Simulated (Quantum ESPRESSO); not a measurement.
# ZnGeAs₂: crystal structure

ZnGeAs₂, tetragonal, space group I4̄2d (No. 122), a = 5.754 Å and c = 11.362 Å. This is the relaxed structure, by PBE in Quantum ESPRESSO.

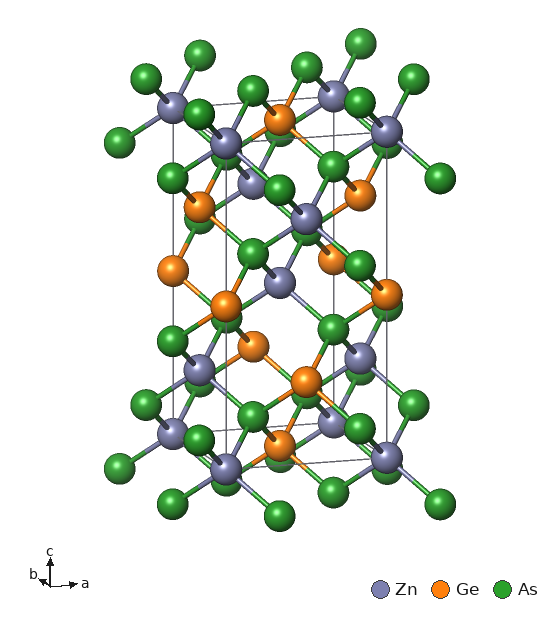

Thin lines mark the conventional cell. Atoms beyond the cell are drawn where they complete the neighbours of those inside.

**By how many As atoms is Zn surrounded, and in which shape?** Four As, at the corners of a regular tetrahedron, 2.48 Å away.

**And seen from Ge: to which atoms is it bound?** To four As.

**And seen from As: to which atoms is it bound?** To two Ge and two Zn.

The run (Quantum ESPRESSO's pw.x, cell relaxation, PBE, ZnGeAs2, 8 atoms, k-mesh 6×6×6, cutoff 612.3 eV) took 17 min on 4 MPI ranks of Arm Neoverse V1, shared host.

[This study's Quantum ESPRESSO runs used version 7.5.]
